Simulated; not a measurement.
# LiF (Fm-3m): least direct gap against volume

The cell of LiF (Fm-3m) is scaled evenly and the response computed anew at each volume, on one mesh.

Symmetry: Fm-3m, No. 225, cubic system. The conventional cell has a = 4.028 Å, b = 4.028 Å, c = 4.028 Å, α = 90.00°, β = 90.00°, γ = 90.00°. Around F on site b lie 6 Li at 2.01 Å. Li on site a has 6 F at 2.01 Å as nearest neighbours.

Method: PBE, independent particles, k-mesh 10×10×10 with interpolation inside its cells, Gaussian parameter 0.1 eV.

Launch of the response step: `dft run input.yaml --threads 4 --pin off --max-ram 8192MiB --backend cpu --events-out ev --progress --plain --runs-dir out`. The series took 13 s in all, on 4 threads of Intel(R) Xeon(R) Platinum 8488C (Sapphire Rapids), with other jobs on the host.

```
V/V₀  V (Å³, primitive cell)  least direct gap (eV)
0.94                   15.36                      ?
0.96                   15.68                  9.461
0.98                   16.01                  9.271
1.00                   16.34                  9.089
1.02                   16.67                  8.915
1.04                   16.99                  8.749
1.06                   17.32                  8.589
```

For small changes the quantity should be close to linear in ln V.

Working, on the rows shown:

| x = ln(V/V₀) | y = least direct gap |
| --- | --- |
| -0.040822 | 9.461 |
| -0.0202027 | 9.271 |
| 0 | 9.089 |
| 0.0198026 | 8.915 |
| 0.0392207 | 8.749 |
| 0.0582689 | 8.589 |

Means: x̄ = 0.0093779, ȳ = 9.0123. Σ(x − x̄)(y − ȳ) = -0.06046, Σ(x − x̄)² = 0.006873. Slope = -0.06046 / 0.006873 = -8.798; intercept = ȳ − slope · x̄ = 9.0948. The line misses the rows shown by at most 0.007 eV.

Task: Fill in the last column of the withheld row.

Result: At x = -0.061875 the line gives y = 9.6392 eV. The run gave 9.660 eV, so the extrapolation is off by 0.021 eV, 1.9 % of the range in the table.

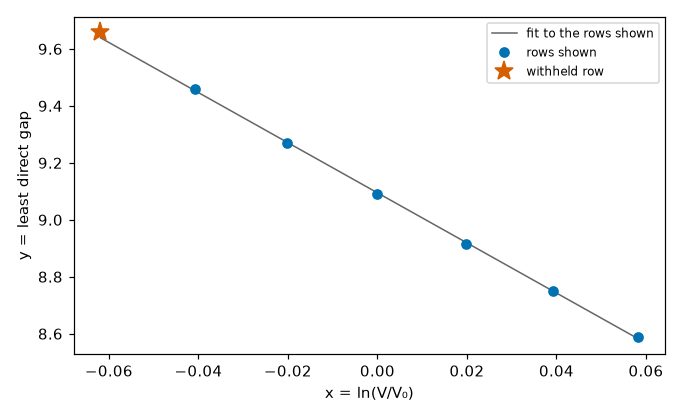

Between the rows on either side of x = 0 the slope is (8.915 − 9.271) / (0.019803 − (-0.020203)) = -8.899. That is a volume deformation potential of -8.9 eV: the least direct gap on this mesh widens by 89 meV for each per cent of compression. PBE gaps are as a rule too small.

[Logs are printed without paths, hosts, clocks, repeated set-up lines and the standing remarks that a program may print on its own settings, such as how far it seeks lower states.]
